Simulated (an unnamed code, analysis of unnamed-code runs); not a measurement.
# GaN (F-43m):Ga_i (4-fold void), thermodynamic levels from a 54-atom cell

Aim: at which Fermi levels does Ga_i (4-fold void) in GaN (F-43m) change its charge? The model is a cell of 54 host atoms with 1 Ga put in.

Main program and level: unnamed code; place-levels on PBE runs: charge-transition levels and formation energies with image-charge correction and potential alignment at the atomic sites; PAW set soft_1.

## 1. Set-up

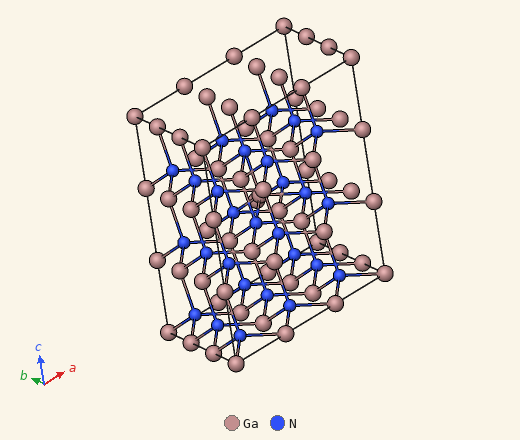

The cell as given, slightly off an axis (gallium pink, nitrogen blue). Bonds to atoms that aren't drawn are left out. Some periodic images of atoms are drawn too.

The cell holds 55 atoms: 28 Ga and 27 N. Its edges and angles: a = 9.650 Å, b = 9.650 Å, c = 9.650 Å, α = 60.0°, β = 60.0°, γ = 60.0°. It derives from GaN (space group F-43m). Nearest the centre at fractional (0.167, 0.833, 0.833): Ga55 at 0.00 Å, N18 at 1.97 Å, N36 at 1.97 Å, N6 at 1.97 Å, N14 at 1.97 Å, Ga35 at 2.27 Å, Ga23 at 2.27 Å, Ga13 at 2.27 Å.

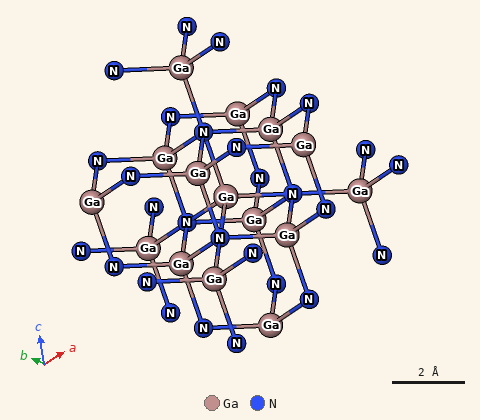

The atoms within 5 Å of the centre.

Structure file:

```xyz
55
Lattice="0.0000 6.8233 6.8233 6.8233 0.0000 6.8233 6.8233 6.8233 0.0000" Properties=species:S:1:pos:R:3 pbc="T T T"
Ga    0.0000    0.0000    0.0000
N     1.1372    1.1372    1.1372
Ga    2.2744    2.2744    0.0000
N     3.4116    3.4116    1.1372
Ga    4.5488    4.5488    0.0000
N     5.6861    5.6861    1.1372
Ga    2.2744    0.0000    2.2744
N     3.4116    1.1372    3.4116
Ga    4.5488    2.2744    2.2744
N     5.6861    3.4116    3.4116
Ga    6.8233    4.5488    2.2744
N     7.9605    5.6861    3.4116
Ga    4.5488    0.0000    4.5488
N     5.6861    1.1372    5.6861
Ga    6.8233    2.2744    4.5488
N     7.9605    3.4116    5.6861
Ga    9.0977    4.5488    4.5488
N    10.2349    5.6861    5.6861
Ga    0.0000    2.2744    2.2744
N     1.1372    3.4116    3.4116
Ga    2.2744    4.5488    2.2744
N     3.4116    5.6861    3.4116
Ga    4.5488    6.8233    2.2744
N     5.6861    7.9605    3.4116
Ga    2.2744    2.2744    4.5488
N     3.4116    3.4116    5.6861
Ga    4.5488    4.5488    4.5488
N     5.6861    5.6861    5.6861
Ga    6.8233    6.8233    4.5488
N     7.9605    7.9605    5.6861
Ga    4.5488    2.2744    6.8233
N     5.6861    3.4116    7.9605
Ga    6.8233    4.5488    6.8233
N     7.9605    5.6861    7.9605
Ga    9.0977    6.8233    6.8233
N    10.2349    7.9605    7.9605
Ga    0.0000    4.5488    4.5488
N     1.1372    5.6861    5.6861
Ga    2.2744    6.8233    4.5488
N     3.4116    7.9605    5.6861
Ga    4.5488    9.0977    4.5488
N     5.6861   10.2349    5.6861
Ga    2.2744    4.5488    6.8233
N     3.4116    5.6861    7.9605
Ga    4.5488    6.8233    6.8233
N     5.6861    7.9605    7.9605
Ga    6.8233    9.0977    6.8233
N     7.9605   10.2349    7.9605
Ga    4.5488    4.5488    9.0977
N     5.6861    5.6861   10.2349
Ga    6.8233    6.8233    9.0977
N     7.9605    7.9605   10.2349
Ga    9.0977    9.0977    9.0977
N    10.2349   10.2349   10.2349
Ga   11.3721    6.8233    6.8233
```

Screening for the image-charge correction: ε∞ = 6.00, ε0 = 10.56, computed on the host (DFPT, PBEsol, on the r2SCAN cell), and a cell off the functional's own equilibrium shifts the ionic part.

The cell's shortest repeat is 9.6 Å.

## 2. The runs of each charge state

Levels follow from differences of total energies between charge states, each relaxed by itself.

Random displacements of about 0.05 Å break the site symmetry at the start, so that the relaxation can reach a distorted minimum if there is one. Forces are taken at the zone centre alone. The cell holds 2 electrons fewer than the neutral one, with a uniform background that keeps it neutral on the whole. The electron count is odd, so at least one spin is unpaired; this run locks the moment at 1 μB.

The sampling was tested on the host first: at the k-points planned (1x1x1 Gamma-centred) its energy lies 0.147 eV an atom from the dense-mesh value, so the final energies take a denser sampling.

One state's input; the others differ in charge, spin, start and seed, and in occupations where the table says so.

qp2_M1.relax_smeared/input.yaml reads:

```yaml
crystal:
  lattice:
    - [0.0, 2.27442012, 2.27442012]
    - [2.27442012, 0.0, 2.27442012]
    - [2.27442012, 2.27442012, 0.0]
  atoms:
    - { symbol: Ga, position: [0.0, 0.0, 0.0] }
    - { symbol: "N", position: [0.25, 0.25, 0.25] }
  supercell: [3, 3, 3]
  defects:
    - { interstitial: { symbol: Ga, position: [0.166667, 0.833333, 0.833333] } }
total_charge: 2
basis:
  ecutwfc: 420
  xc_grid: 2
hamiltonian:
  xc: pbe
  pseudopotentials: { kind: paw, paw: { folder: soft_1 } }
kpoints:
  mp_grid: { grid: [1, 1, 1] }
magnetization:
  spin_polarized: true
  initial_magnetization: 1
  spin_locking: { lock_magnetization: hard }
scf:
  occupations: { method: fermi_dirac, width: 0.01 }
  max_iter: 80
output:
  forces: true
  charged_corrections: { epsilon: 6.0, static_epsilon: 10.56 }
relax:
  f_tol: 0.01
  max_steps: 80
  random_displacement: { amplitude: 0.05, seed: 769 }
checkpoint:
  write: "../qp2_M1.relax_smeared.run"
  compress: false
  write_wavefunctions: true
  write_every: 100000
```

The run is started by

```
$ dft run input.yaml --threads 4 --pin off --max-ram 11304MiB --backend cpu --events-out ev --progress --plain --runs-dir out
```

Defect states can disperse in a cell of this size, so the energy is taken again at a 2×2×2 shifted mesh, on the relaxed structure.

The run of this state that the levels use, under PBE:

qp2_M1.point/input.yaml reads:

```yaml
crystal:
  checkpoint: "../qp2_M1.relax_smeared.run"
  host: checkpoint
total_charge: 2
basis:
  ecutwfc: 420
  xc_grid: 2
hamiltonian:
  xc: pbe
  pseudopotentials: { kind: paw, paw: { folder: soft_1 } }
kpoints:
  mp_grid: { grid: [2, 2, 2], shift: [0.5, 0.5, 0.5] }
magnetization:
  spin_polarized: true
  initial_magnetization: 1
  spin_locking: { lock_magnetization: hard }
scf:
  occupations: { method: fermi_dirac, width: 0.01 }
  max_iter: 80
output:
  forces: true
  eigenvalues: true
  charged_corrections:
    epsilon: 6.0
    static_epsilon: 10.56
    defect_position: [0.166667, 0.833333, 0.833333]
  eigenstates: { localisation: true }
  populations: true
  efg: {}
  band_densities: [{ bands: [v1, v1] }, { bands: [c1, c1] }]
  write_density: true
  write_potential: true
  volumetric_format: npy
  elf: true
checkpoint:
  read: "../qp2_M1.relax_smeared.run"
  write: "../qp2_M1.point.run"
  compress: false
  write_wavefunctions: false
  write_every: 100000
```

Relaxations under PBE at the zone centre alone; times on 4 threads of Arm Neoverse V1, shared host:

| charge | moment (μB) | occupations | outcome | steps | largest displacement against the far atoms (Å) | time |
| --- | --- | --- | --- | --- | --- | --- |
| +2 | 1 | fermi-dirac | converged | 6 | 0.24 | 60 s |
| +3 | 0 | fermi-dirac | converged | 5 | 0.24 | 31 s |

Single points under PBE at a 2×2×2 shifted mesh; times on 4 threads of Arm Neoverse V1, shared host:

| charge | moment (μB) | occupations | outcome | time |
| --- | --- | --- | --- | --- |
| +2 | 1 | fermi-dirac | converged | 3 min |
| +3 | 0 | fermi-dirac | converged | 96 s |

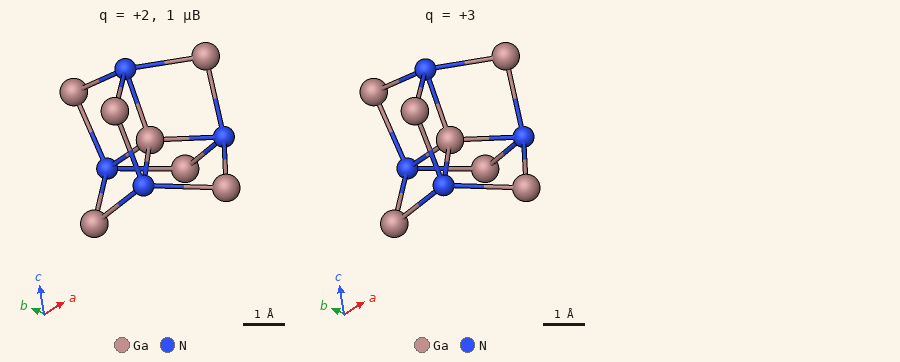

The structures near the centre after relaxation with PBE, by charge.

Distances (Å) from Ga55 to the nearest atoms after relaxation with PBE:

| charge | moment (μB) | 1. | 2. | 3. | 4. | 5. | 6. |
| --- | --- | --- | --- | --- | --- | --- | --- |
| +2 | 1 | N 1.92 | N 1.92 | N 1.92 | N 1.92 | Ga 2.51 | Ga 2.51 |
| +3 | 0 | N 1.92 | N 1.92 | N 1.92 | N 1.92 | Ga 2.51 | Ga 2.51 |

## 3. place-levels, PBE

A charged cell interacts with its images and the background, and its potential has another zero than the host's. place-levels removes the first by a point-charge model, screened by the static dielectric constant since the ions have relaxed around the charge, and the second by comparing potentials at atoms far from the defect.

The host is a run of the defect-free crystal in the same cutoffs, grids and k-points, so that basis and sampling errors cancel in part in the differences. The host is run in a cell of 2 atoms on a matching mesh. Its band edges are searched through the zone by a band path, so the gap is smaller than, or equal to, that on the mesh. Chemical potentials are energies per atom of Ga (alpha-Ga (Cmce)), run with the same functional and cutoff.

levels.point.yaml reads:

```yaml
host:
  run: host.point.run
states: [qp2_M1.point.run, qp3.point.run]
geometry_from:
  qp2_M1.point.run: qp2_M1.relax_smeared.run
  qp3.point.run: qp3.relax_smeared.run
chemical_potentials:
  Ga:
    energy: -3783.024464
    dataset: <sha256 of the dataset>
epsilon: 6.0
static_epsilon: 10.56
vertical:
  - { from: qp2_M1.point.run, to: qp2_M1.point_neutral.run }
  - { from: qp3.point.run, to: qp3.point_neutral.run }
```

The run is started by

```
$ dft place-levels levels.point.yaml -- --threads 4 --pin off --max-ram 11304MiB
```

Numbers of over 12 decimals in the logs are rounded to 6 here.

The program printed:

```text
[... repeated set-up lines and file paths are left out, and long positions are rounded to six places ...]
(+3/+2) 1.541 eV above the valence edge (+1.734 eV without the band-filling correction), 0.000 eV under the conduction edge
formation energy of charge +3: +2.607 eV with the Fermi level at the valence edge
formation energy of charge +2: +4.148 eV with the Fermi level at the valence edge
vertical +2 to 0: no energy, since no alignment is typed
  the change from vertical[0].from (qp2_M1.point.run) to vertical[0].to (qp2_M1.point_neutral.run): by its potential at epsilon 6 it stands at 0.091 0.757 0.758, with an rms radius of about 4.3 Å (2.5 2.5 2.5 Å across the planes of the cell's vectors); [...]
vertical +3 to 0: no energy, since no alignment is typed
  the change from vertical[1].from (qp3.point.run) to vertical[1].to (qp3.point_neutral.run): by its potential at epsilon 6 it stands at 0.089 0.756 0.757, with an rms radius of about 4.1 Å (2.4 2.4 2.4 Å across the planes of the cell's vectors); [...]
  edges by pbe, gap 1.541 eV; the host is sampled to repeats of 19.30 Å
  the defect's cells are sampled to repeats of 19.30 Å, like sampling
  charge +3: -116341.7427 eV with its correction of +2.953 eV, at epsilon 10.56, aligned at sites: +0.2971 eV, mean over 24 atomic sites at or beyond 4.82 Å from the defect at [0.1667, 0.8333, 0.8333], with +0.000000 for the charge's moments and without [...]
  charge +2: -116330.7850 eV with its correction of +1.637 eV, at epsilon 10.56, aligned at sites: +0.3604 eV, mean over 24 atomic sites at or beyond 4.82 Å from the defect at [0.1667, 0.8333, 0.8333], with +0.000000 for the charge's moments and without [...]
  of states[1] (qp3.point.run): it parts from the run at its places by a charge that spreads by about 2.4 Å along one vector (1.4 Å or more is wide), by its potential at epsilon 6, taken for that of held ions (one typed too small widens it), where the cell [...]
  of states[0] (qp2_M1.point.run): it parts from the run at its places by a charge that spreads by about 2.5 Å along one vector (1.4 Å or more is wide), by its potential at epsilon 6, taken for that of held ions (one typed too small widens it), where the cell [...]
  of vertical[0].from (qp2_M1.point.run): its moments are held at its close (magnetization.spin_locking), by a field of 0.433 eV a Bohr magneton, and its energy and levels are of the state that this holds: a run that lets them go can end lower; [...]
  of vertical[1].from (qp3.point.run): it parts from the run at its places by a charge that spreads by about 2.4 Å along one vector (1.4 Å or more is wide), by its potential at epsilon 6, taken for that of held ions (one typed too small widens it), where the [...]
  of vertical[1].to (qp3.point_neutral.run): its moments are held at its close (magnetization.spin_locking), by a field of 0.008 eV a Bohr magneton, and its energy and levels are of the state that this holds: a run that lets them go can end lower
```

The job ended after 0.29 s (4 threads of Arm Neoverse V1, shared host).

Levels between the charges placed, in eV above the valence top:

|  | gap (eV) | (+3/+2) |
| --- | --- | --- |
| PBE | 1.54 | 1.54 |

Corrections by state:

| charge | moment (μB) | image terms and alignment (eV) | band filling (eV) | ε used | over the lowest of its charge, as the program ranks them, band filling apart (eV) |
| --- | --- | --- | --- | --- | --- |
| +3 | 0.0 | 2.953 | - | 10.56 | 0.000 |
| +2 | 1.0 | 1.637 | -0.193 | 10.56 | 0.000 |

The charged structures listed were also run neutral, and place-levels reads from each pair, by the potential or the spins, how wide the charge is by which they differ; that can be the carrier of either run.

| charge | rms radius (Å) | spread where it is widest against the cell (Å) | wide from (Å) | reading |
| --- | --- | --- | --- | --- |
| +3 | 4.1 | 2.38 | 1.36 | wide |
| +2 | 4.3 | 2.50 | 1.36 | wide |

The neutral runs of these pairs need not share the spin of the lowest neutral state, and very wide values only mean spread over the cell.

From the program's caveats on the states, each cut to its opening words:

- charge +3: it parts from the run at its places by a charge that spreads by about 2.4 Å along one vector (1.4 Å or more is wide), by its potential at epsilon 6, taken for [...]
- charge +3: its alignment with the host at atomic sites is doubtful: the mean over the far sites moves by -0.1172 eV from their farther parts to their nearer, more than [...]
- charge +2 (1 μB): it parts from the run at its places by a charge that spreads by about 2.5 Å along one vector (1.4 Å or more is wide), by its potential at epsilon 6, taken for [...]
- charge +2 (1 μB): a band-filling correction moves a carrier to the host's band edge, which changes its energy by -0.193 eV
- charge +2 (1 μB): its alignment with the host at atomic sites is doubtful: the mean over the far sites moves by -0.0658 eV from their farther parts to their nearer, more than [...]
- charge +2 (1 μB): the host's ions (past the first shell or, of a walk that freed a part, those that it held) aren't shown at rest: they stand up to 0.047 Å off their sites, 1.59 [...]
- charge +2 (1 μB): its moments are held at its close (magnetization.spin_locking), by a field of 0.433 eV a Bohr magneton, and its energy and levels are of the state that this [...]

The host's formation energy from the elements is -0.436 eV per atom; it sets how far the chemical potentials can move.

Limit set by the element alone; other compounds of these elements are not counted. Chemical potentials from the elements' reference states: Ga 0.00 eV, N -0.87 eV. Formation energies (Ga-rich), with the Fermi level at the valence top and at the conduction bottom (gap 1.54 eV):

| charge | at valence top (eV) | at conduction bottom (eV) | correction included (eV) |
| --- | --- | --- | --- |
| +3 | 2.61 | 7.23 | 2.95 |
| +2 | 4.15 | 7.23 | 1.44 |

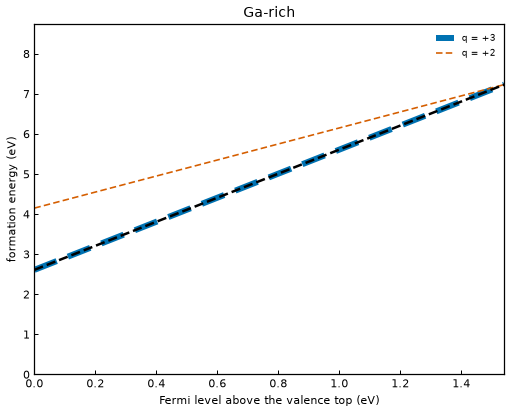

Formation energy against Fermi level; the thick line follows the lowest charge state.

Limit set by the element alone; other compounds of these elements are not counted. Chemical potentials from the elements' reference states: N 0.00 eV, Ga -0.87 eV. Formation energy by charge state (N-rich; gap 1.54 eV):

| charge | at valence top (eV) | at conduction bottom (eV) | correction included (eV) |
| --- | --- | --- | --- |
| +3 | 3.48 | 8.10 | 2.95 |
| +2 | 5.02 | 8.10 | 1.44 |

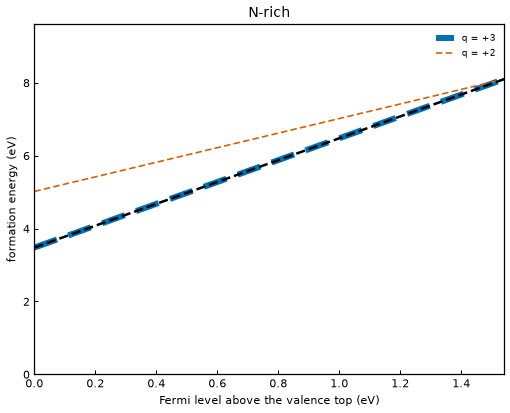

Formation energy against Fermi level; the thick line follows the lowest charge state.

## 4. Results

```
gap of the host                                                          : 1.54 eV (PBE)
level (plus 3/plus 2)                                                    : 1.54 eV above the valence top, at the conduction bottom (1.73 eV above the valence top without the band-filling term)
lowest of the charges placed, just above the valence top (0.02 eV)       : +3
lowest of the charges placed, just below the conduction bottom (0.02 eV) : +3
lowest formation energy at mid-gap of the charges run, Ga-rich           : 4.92 eV
lowest formation energy at mid-gap of the charges run, N-rich            : 5.79 eV
```

Of the charges placed (+2 and +3), +3 is the lowest from 0.02 eV above the valence top to 0.02 eV below the conduction bottom, a gap of 1.54 eV. Charges above +3 and below +2 were not placed, so these runs say nothing of levels that involve them. States placed: +3 at 0 μB; +2 at 1 μB. Other spin states or structures, where not listed, weren't placed. The program finds carriers beyond a band edge of the host and adds a band-filling term at charge +2 (-0.19 eV); steps to such a charge show no bound level, and a defect level inside a band would be read the same way. Corrections reach 3.0 eV, so the cell is small for these charges and their levels are rough. The program doubts the alignment of potentials for at least one state, a sign that the cell is small. What this leaves open: PBE makes the gap too small and tends to spread out bound carriers; where a gas molecule sets a chemical potential or the host's formation energy, its binding is uncorrected; force components of up to 0.33 eV/Å remain in a run at the final settings.

[Logs are printed without paths, hosts, clocks, repeated set-up lines and the standing remarks that a program may print on its own settings, such as how far it seeks lower states.]

[Hosts, paths, dates, database ids (printed as entryN), source tags and the programs' standing remarks are cut or masked in the printed files.]

[Where a table of states has a column of steps, it counts the stored structures, which are thinned; the runs took as many ionic steps or more.]

[A defect's name tells the site on which it was built; relaxed atoms can leave that site.]

[For some hosts the program warned that the k-mesh of the response run may be too coarse for force constants and the static dielectric constant; such warnings are not shown here.]
